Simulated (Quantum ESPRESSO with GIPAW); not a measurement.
# CsH₂PO₄: ³¹P shift tensor and powder pattern

CsH₂PO₄ (space group P2₁/m, No. 11). Shieldings were computed by the GIPAW method with PBEsol in Quantum ESPRESSO, after the atoms had been relaxed with PBEsol-D3(BJ) in the given cell. Shifts (zero: 85 % H₃PO₄ in water) follow from the shieldings by a line fitted to 8 measured values of other solids, which scatter about it by 1.0 ppm. The plot shows what the P site would give in a powder that doesn't spin, from the shielding tensor alone; couplings to other nuclei are left out, and 1.4 ppm of broadening is added. The tensor is scaled by the slope of the line, as the shift is.

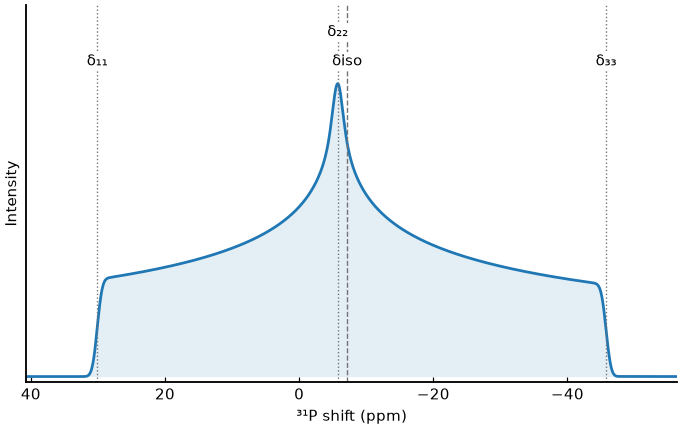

## Questions

1. At which shifts do the tensor's principal values lie?
2. Where would the line stand under fast magic-angle spinning?
3. How large is the span?

## Answers

1. 30.1, −5.7 and −45.8 ppm: the two ends and the peak between them.
2. At their mean, −7.1 ppm.
3. 75.9 ppm.

Each P atom has four O at 1.51 to 1.58 Å, none of them bridging.

Measured cost of this study's runs, whether or not they are used above (PBEsol, CsPH2O4, 16 atoms, k-mesh 3×2×2, cutoff 55 Ry), all on 4 MPI ranks of Arm Neoverse V1, shared host:

| program | run | wall time |
| --- | --- | --- |
| Quantum ESPRESSO's pw.x | SCF | 85 s |
| Quantum ESPRESSO's gipaw.x | NMR shieldings | 5.9 min |

Each time is that of one step. Some steps read the files of earlier runs, which need not all be listed here.

[This study's Quantum ESPRESSO runs used a patched development version (8.0dev).]
